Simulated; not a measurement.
# How RbS3F (model structure) absorbs and reflects light, part 2 of 3

Wanted: where RbS3F (model structure) starts to absorb, how strongly, and its refractive index. The structure is a model built here, which may or may not match a known phase. It was built so: All Cl replaced by F and O replaced by S in the R3m structure of RbClO3.

DFT, PBE, plane-wave PAW, default files, scalar-relativistic, independent-particle optical response without local fields.

So far: The structure; Relaxation. The relaxed cell has a = 6.830, c = 9.651 Å (conventional setting).

## 3. Ground state and bands

First the ground state: is it a metal or has it a gap?

This step: DFT, PBE, plane-wave PAW, default files, scalar-relativistic, ground state.

Input file input.yaml:

```yaml
crystal:
  lattice:
    - [3.4151052075, 1.9717119126, 3.2168762148]
    - [-3.4151052075, 1.9717119126, 3.2168762148]
    - [0.0, -3.94342382, 3.216876218]
  atoms:
    - { symbol: Rb, position: [0.1044577181, 0.1044577181, 0.1044577181] }
    - { symbol: S, position: [-0.0636207984, 0.6253555855, 0.6253555855] }
    - { symbol: S, position: [0.6253555855, 0.6253555855, -0.0636207984] }
    - { symbol: S, position: [0.6253555855, -0.0636207984, 0.6253555855] }
    - { symbol: F, position: [0.3695519093, 0.3695519093, 0.3695519093] }
kpoints:
  mp_grid: { grid: [5, 5, 5] }
  band_path:
    path:
      - [[0.0, 0.0, 0.0], [0.5, 0.0, 0.0], [0.5, 0.41712008, -0.41712008]]
      - [[0.58287992, 0.5, 0.41712008], [0.5, 0.5, 0.5], [0.0, 0.0, 0.0], [0.45856004, 0.0, -0.45856004]]
      - [[0.54143996, 0.45856004, 0.0], [0.5, 0.5, 0.0], [0.54143996, 0.54143996, 0.41712008], [0.5, 0.5, 0.5]]
      - [[0.5, 0.0, 0.0], [0.58287992, 0.45856004, 0.45856004]]
    npoints: 7
scf:
  occupations: { method: fermi_dirac, width: 0.05 }
  n_extra_bands: 9
hamiltonian:
  xc: pbe
  pseudopotentials: { kind: paw }
output:
  forces: true
  stress: true
  populations: true
  write_bands: true
```

Started as:

```console
$ dft run input.yaml --threads 2 --pin off --max-ram 5120MiB --backend cpu --events-out ev --progress --plain --runs-dir out
```

Numbers of over 12 decimals in the logs are rounded to 6 here.

The log of the run:

```text
[...]
Crystal: 5 atoms, lattice volume = 129.967 Å³
Basis set: ecut = 420 eV, 2603 PW (Γ), exchange–correlation on 72×72×72 points (8 copies of the dense FFT grid, shifted against one another)
Bands: 26, of which v1, the nominal top of the filled ones, is band 17 counted from 1 (16 counted from 0)
Symmetry: 6 space group operations
[...]
k-points: 19 of 125 (time reversal used)
[...]
SCF iter   1: F=—  HF=-6782.084126 eV  |F-HF|=—  |Δ(HF+E_count)|=         —  Δρ=4.83e-3  dr2=2.38e-2  ethr=1.77e-3  ⟨swp⟩=6.1  Hψ=2621  notcnv=0  defer=1
[...]
SCF iter   8: F=-6782.077188 eV  HF=-6782.077188 eV  |F-HF|=2.32e-9  |Δ(HF+E_count)|=   7.11e-8  Δρ=1.16e-6  dr2=2.65e-9  ethr=2.94e-10  ⟨swp⟩=10.6  Hψ=2369  notcnv=0
SCF 1 converged in 8 iterations: F = -6782.077188 eV  dr2 = 2.65e-9
[...]
NSCF: frozen V_eff on 67 k-points
SCF converged after 8 iterations
Free energy (F): -6782.077188 eV
[...]
Internal energy: -6782.077186 eV  (E = F + TS)
E sigma→0 (E₀):  -6782.077187 eV
Entropy (-TS):   -0.000002 eV (-0.000 meV/atom)
Fermi energy:    3.733420 eV
[...]
--- Forces (eV/Å), atoms counted from 1 ---
  atom   1  Rb     0.00000000     0.00000000     0.00064272
  atom   2  S      0.00002505     0.00001446    -0.00045912
  atom   3  S      0.00000000    -0.00002893    -0.00045912
  atom   4  S     -0.00002505     0.00001446    -0.00045912
  atom   5  F      0.00000000     0.00000000     0.00074888
  max |Σ_I F_I| component: 1.42e-5 eV/Å
--- Stress (GPa, compression-positive) ---
       -0.008199       0.000000      -0.000000
        0.000000      -0.008199       0.000000
        0.000000       0.000000       0.019956
  P = ⅓ Tr σ = 0.0012 GPa (0.012 kbar)
--- Band table (eV; the first three rows and the last of 19) ---
  k-point 0: bands = [... 13 lower, 1.6039, 1.6039, 2.3099, 2.3099, 4.4768, 6.2246, 6.2246, 7.7773, ... 5 higher]
  k-point 1: bands = [... 13 lower, 1.5567, 1.6163, 2.2525, 2.5279, 4.4459, 5.8269, 6.2491, 8.2500, ... 5 higher]
  k-point 2: bands = [... 13 lower, 1.5161, 1.6457, 2.1677, 2.8850, 4.3652, 5.3920, 6.2959, 8.8560, ... 5 higher]
  k-point 18: bands = [... 13 lower, 1.5923, 1.6533, 3.0047, 3.0408, 4.7971, 5.7920, 6.0780, 8.8547, ... 5 higher]
--- Löwdin populations: 5 sites ---
  site symbol       q [e]
     0     Rb      8.2168
     1      S      5.9156
     2      S      5.9156
     3      S      5.9156
     4      F      7.6922
  spilling = 0.010126 (of n_electrons = 34.000000)
```

Wall time 8.5 s (2 threads of Arm Neoverse V2, shared host); peak memory 0.4 GiB.

Reading the cycles: dr2 is the Hartree energy of the density residual (eV), the measure of convergence; HF is the Harris–Foulkes estimate of the energy, which meets the free energy F at convergence.

Read-outs, printed or worked out from the files:

| Quantity | Value |
| --- | --- |
| free energy | -6782.0772 eV |
| Fermi energy | 3.733 eV |
| gap by band count | 1.279 eV |
| electrons | 34 |
| symmetry operations | 6 |
| pressure | 0.001186 GPa |
| volume | 130.0 Å³ |
| gap on the path | 1.196 eV |
| least direct gap on the path | 1.401 eV |

There is a gap, 1.20 eV on the path, so no carriers' term is needed. The cell is left with a pressure of 0.0 GPa after its relaxation.

Electronic bands along the path, in eV, zero at the Fermi level; v1 is the highest filled band, c1 the lowest empty one:

```csv
point,v4,v3,v2,v1,c1,c2,c3,c4
Γ,-2.13,-2.13,-1.42,-1.42,0.74,2.49,2.49,4.04
L,-2.22,-2.08,-1.58,-0.79,0.62,1.60,2.57,5.25
B1,-2.11,-2.09,-0.68,-0.65,1.12,2.16,2.29,5.00
jump to B,-2.11,-2.09,-0.68,-0.65,1.12,2.16,2.29,5.00
Z,-2.10,-2.10,-0.63,-0.63,1.18,2.26,2.26,4.84
Γ,-2.13,-2.13,-1.42,-1.42,0.74,2.49,2.49,4.04
X,-2.19,-2.07,-1.22,-0.59,0.82,1.95,2.36,5.41
jump to Q,-2.19,-2.07,-1.22,-0.59,0.82,1.95,2.36,5.41
F,-2.19,-2.08,-1.21,-0.58,0.83,1.93,2.40,5.39
P1,-2.12,-2.09,-0.67,-0.65,1.14,2.18,2.29,4.96
Z,-2.10,-2.10,-0.63,-0.63,1.18,2.26,2.26,4.84
jump to L,-2.22,-2.08,-1.58,-0.79,0.62,1.60,2.57,5.25
P,-2.12,-2.09,-0.67,-0.65,1.14,2.18,2.29,4.96
```

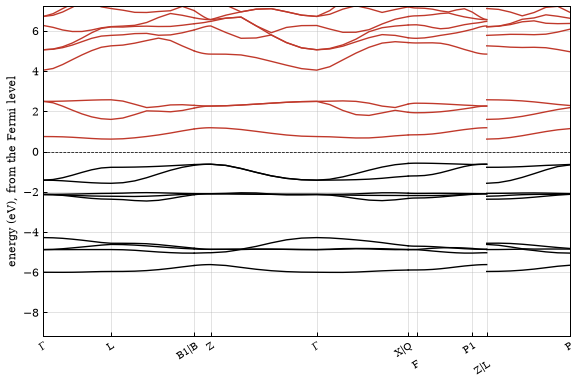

Electronic bands along the path; lines of filled and empty bands in two colours.

## 4. Spectrum

The spectrum is a sum over vertical transitions between filled and empty bands at the fixed density, so many empty bands are needed.

This step: DFT, PBE, plane-wave PAW, default files, scalar-relativistic, independent-particle optical response without local fields.

input.yaml, the sections that differ from step 3:

```yaml
kpoints:
  mp_grid: { grid: [5, 5, 5] }
scf:
  occupations: { method: fixed }
output:
  optics:
    e_range: [0, 40]
    de: 0.05
    sigma: 0.2
    nscf_kmesh: { grid: [5, 5, 5] }
    bands: auto
# crystal, hamiltonian: as in step 3
```

The log of the run:

```text
[...]
Crystal: 5 atoms, lattice volume = 129.967 Å³
Basis set: ecut = 420 eV, 2603 PW (Γ)
Bands: 22, of which v1, the nominal top of the filled ones, is band 17 counted from 1 (16 counted from 0)
Symmetry: 6 space group operations
[...]
k-points: 19 of 125 (time reversal used)
[...]
SCF iter   1: F=—  HF=-6782.084253 eV  |F-HF|=—  |Δ(HF+E_count)|=         —  Δρ=4.84e-3  dr2=2.45e-2  ethr=1.77e-3  ⟨swp⟩=5.0  Hψ=1863  notcnv=0  defer=50
[...]
SCF iter  10: F=-6782.077283 eV  HF=-6782.077283 eV  |F-HF|=1.82e-12  |Δ(HF+E_count)|=  1.20e-10  Δρ=6.28e-8  dr2=7.89e-12  ethr=1.00e-12  ⟨swp⟩=9.1  Hψ=1984  notcnv=0
SCF 1 converged in 10 iterations: F = -6782.077283 eV  dr2 = 7.89e-12
[...]
output.optics: what the bands over the 88 summed would add to eps1, eps2 and the energy-loss function is held between a lower and an upper bound (7 Lanczos steps). eps1, eps2 and their loss function (loss_summed_bands) are given on every row as the summed bands alone make them. Along an axis, on a row where the two bounds hold the loss function to about 1 % of the greater of itself and 0.5 % of |1/eps|, its cell (loss_completed) is given, with the completed eps1 and eps2 that it is formed of (a cell that is left empty reads nan in the table and null in the record). The two bounds hold it so along every axis on 532 of the 661 rows up to 33.000 eV; [rest of the remark cut]
SCF converged after 10 iterations
Free energy (F): -6782.077283 eV
[...]
Internal energy: -6782.077283 eV  (E = F + TS)
E sigma→0 (E₀):  -6782.077283 eV
Fermi energy:    3.086615 eV
[...]
--- Band table (eV; the first three rows and the last of 19) ---
  k-point 0: bands = [... 13 lower, 1.6039, 1.6039, 2.3099, 2.3099, 4.4768, 6.2245, 6.2245, 7.7774, ... 1 higher]
  k-point 1: bands = [... 13 lower, 1.5567, 1.6163, 2.2525, 2.5280, 4.4459, 5.8269, 6.2491, 8.2500, ... 1 higher]
  k-point 2: bands = [... 13 lower, 1.5161, 1.6457, 2.1677, 2.8850, 4.3652, 5.3920, 6.2959, 8.8560, ... 1 higher]
  k-point 18: bands = [... 13 lower, 1.5923, 1.6533, 3.0047, 3.0409, 4.7971, 5.7920, 6.0780, 8.8548, ... 1 higher]
```

Run time: 49 s. Hardware: 2 threads; peak memory 0.77 GiB; 97 s of CPU time.

Read-outs, printed or worked out from the files:

* electronic dielectric constant ε∞, mean over x, y and z (by symmetry where fewer were run): 4.573
* absorption onset, first axis (α over 10⁴ cm⁻¹, or the direct gap if that lies higher): 1.541 eV
* main peak of Im epsilon, first axis: 5.572 eV
* centre of weight of the strongest loss peak in the window: 21.01 eV
* photocurrent from vertical transitions in a film 500 nm thick on a perfect mirror (two passes), AM1.5G, no front reflection, all carriers collected: 24.57 mA/cm²
* least direct gap on the mesh: 1.431 eV
* bands summed: 88
* spectra valid up to: 33.01 eV
* program's estimate of the k-sum error in Im epsilon: 0.1 %
* electrons in the f-sum: 26.21

The Im ε has structure finer than the step of the table below, so its rows give means over 1 eV, whole bins alone (the curve runs from 0 to 26.5 eV). Peaks (eV: height): E ∥ x or y 3.0: 3.10, 4.1: 7.56, 5.6: 10.2, 7.8: 7.86, 9.9: 3.14, 16.6: 1.74; E ∥ z 1.5: 1.12, 7.4: 3.82, 8.2: 2.83, 10.5: 3.81, 11.6: 2.77, 14.3: 2.22, 16.6: 1.85.

The Im ε by photon energy; means over each step:

```csv
photon energy (eV),E ∥ x or y,E ∥ z
1,0.0467,0.197
2,0.355,0.560
3,1.99,0.646
4,5.46,0.441
5,3.84,0.0647
6,4.27,0.640
7,5.77,3.16
8,6.22,2.71
9,1.89,1.87
10,2.83,3.24
11,2.20,2.60
12,0.964,2.31
13,0.826,2.04
14,0.399,2.02
15,0.362,1.49
16,0.949,1.38
17,1.18,1.43
18,1.39,1.02
19,0.960,0.982
20,0.712,1.07
21,0.356,0.679
22,0.321,0.466
23,0.340,0.344
24,0.267,0.306
25,0.188,0.247
26,0.222,0.210
```

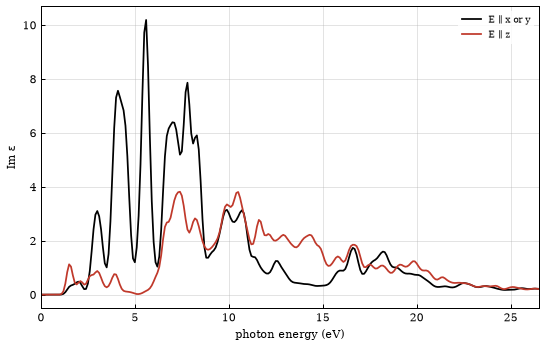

Im ε against photon energy.

The Re ε by photon energy:

```csv
photon energy (eV),E ∥ x or y,E ∥ z
0,5.23,3.25
2,5.96,3.14
4,7.52,2.78
6,-0.108,4.61
8,-1.26,2.54
10,-0.205,2.24
12,-0.438,0.850
14,0.206,0.782
16,1.06,0.453
18,0.637,0.321
20,0.0544,0.00257
22,0.396,0.144
24,0.371,0.358
26,0.541,0.475
```

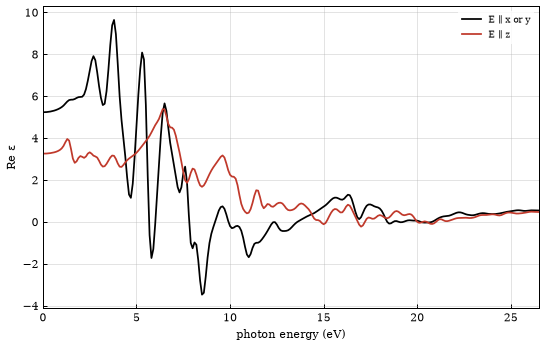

Re ε, plotted against photon energy.

Table of refractive index n and extinction k by photon energy:

```csv
photon energy (eV),"n, E ∥ x or y","k, E ∥ x or y","n, E ∥ z","k, E ∥ z"
0,2.29,0,1.80,0
2,2.44,0.0988,1.78,0.125
4,3.00,1.22,1.68,0.222
6,0.961,1.02,2.15,0.114
8,1.56,1.92,1.74,0.704
10,1.19,1.27,1.77,0.934
12,0.481,0.818,1.27,0.868
14,0.571,0.346,1.23,0.852
16,1.10,0.403,0.951,0.672
18,1.05,0.687,0.836,0.614
20,0.629,0.584,0.762,0.760
22,0.663,0.208,0.548,0.395
24,0.646,0.215,0.646,0.242
26,0.749,0.139,0.704,0.142
```

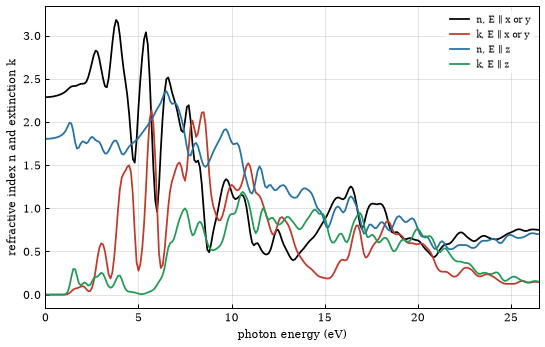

Refractive index n and extinction k against photon energy.

The loss function −Im 1/ε at q → 0 has structure finer than the step of the table below, so its rows give means over 2 eV, whole bins alone (the curve runs from 0 to 26.5 eV). Peaks (eV: height): E ∥ x or y 6.0: 0.511, 12.2: 1.17, 13.7: 2.29, 17.0: 1.04, 21.0: 3.02, 23.0: 1.59; E ∥ z 15.3: 0.884, 18.5: 1.09, 23.0: 2.22.

The loss function −Im 1/ε at q → 0 by energy loss; means over each step:

```csv
energy loss (eV),E ∥ x or y,E ∥ z
2,0.0135,0.0526
4,0.0932,0.0453
6,0.134,0.0361
8,0.185,0.212
10,0.387,0.218
12,0.730,0.390
14,1.52,0.478
16,0.471,0.647
18,0.733,0.925
20,1.61,1.01
22,1.62,1.91
24,1.11,1.47
```

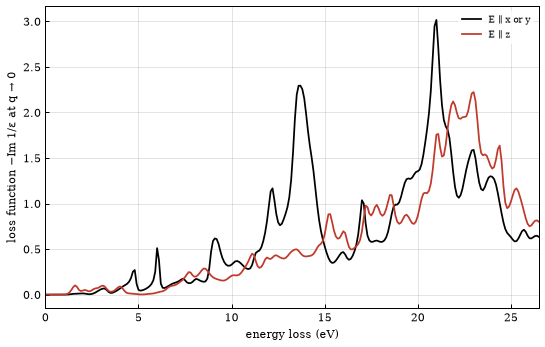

Loss function −Im 1/ε at q → 0 against energy loss.

The reflectivity at normal incidence has structure finer than the step of the table below, so its rows give means over 2 eV, whole bins alone (the curve runs from 0 to 26.5 eV). Peaks (eV: height): E ∥ x or y 4.0: 31.4, 5.8: 41.1, 8.7: 60.0, 11.1: 46.0, 13.2: 34.0, 16.9: 14.9, 20.8: 22.4; E ∥ z 7.3: 19.3, 10.6: 21.7, 11.7: 17.3, 15.0: 20.1, 17.0: 22.1, 20.8: 21.4, 21.6: 18.0.

Reflectivity at normal incidence against photon energy; means over each step:

```csv
photon energy (eV),E ∥ x or y (%),E ∥ z (%)
2,18.9,8.72
4,23.9,7.11
6,25.5,13.6
8,38.7,14.3
10,24.6,16.5
12,32.6,14.0
14,15.1,15.3
16,5.56,12.9
18,11.7,12.6
20,18.2,15.2
22,8.27,14.4
24,5.45,7.40
```

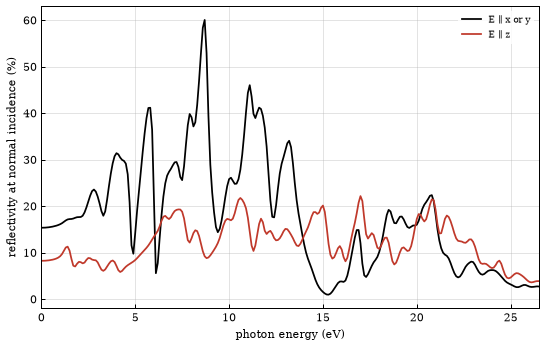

Reflectivity at normal incidence against photon energy.

At chosen wavelengths:

```csv
wavelength (nm),n xy,k xy,R (%) xy,1/α xy,n z,k z,R (%) z,1/α z
1550,2.32,0.000,15.8,over 1 mm,1.84,0.000,8.7,over 1 mm
1064,2.37,0.005,16.5,18 µm,1.93,0.024,10.1,3.4 µm
800,2.42,0.065,17.2,980 nm,1.83,0.296,9.5,215 nm
633,2.44,0.096,17.6,523 nm,1.77,0.118,7.8,425 nm
450,2.82,0.365,23.4,98 nm,1.78,0.206,8.4,173 nm
248,2.16,0.278,14.2,71 nm,1.82,0.011,8.4,1.9 µm
193,2.38,0.573,19.0,27 nm,2.34,0.340,17.0,45 nm
```

Rows near the edge hang on the gap, which this functional as a rule makes too small, and phonon-assisted absorption is left out.

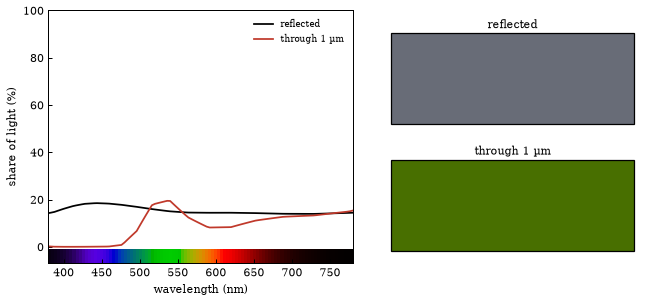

Light reflected and through 1 µm across the visible range, with the colour that it makes of daylight (sRGB).

In reflection the computed colour is faintly blue: x = 0.294, y = 0.307, luminous reflectivity 15 %.

Through 1 µm of it, D65 light comes out yellow-green (x = 0.370, y = 0.571; 13 % transmitted). A larger true gap would move the edge to shorter wavelengths and change the colour.

At 1064 nm the birefringence n(z) − n(x) is -0.435: the crystal is uniaxial negative at this level.

The f-sum over the summed bands holds 26.2 of the cell's 34 electrons outside the frozen cores, 6 of which lie in bands more than 12 eV below the Fermi level, whose transitions come at higher energies. Up to 26 eV the strength has a mean oscillator energy of 7.8 eV, well above the main peak, so higher transitions carry much of it.

(Part 2 of 3 ends here.)

[Logs are printed without paths, hosts, clocks, repeated set-up lines and the standing remarks that a program may print on its own settings, such as how far it seeks lower states.]

[Hosts, paths, dates, database ids (printed as entryN), source tags and the programs' standing remarks are cut or masked in the printed files.]
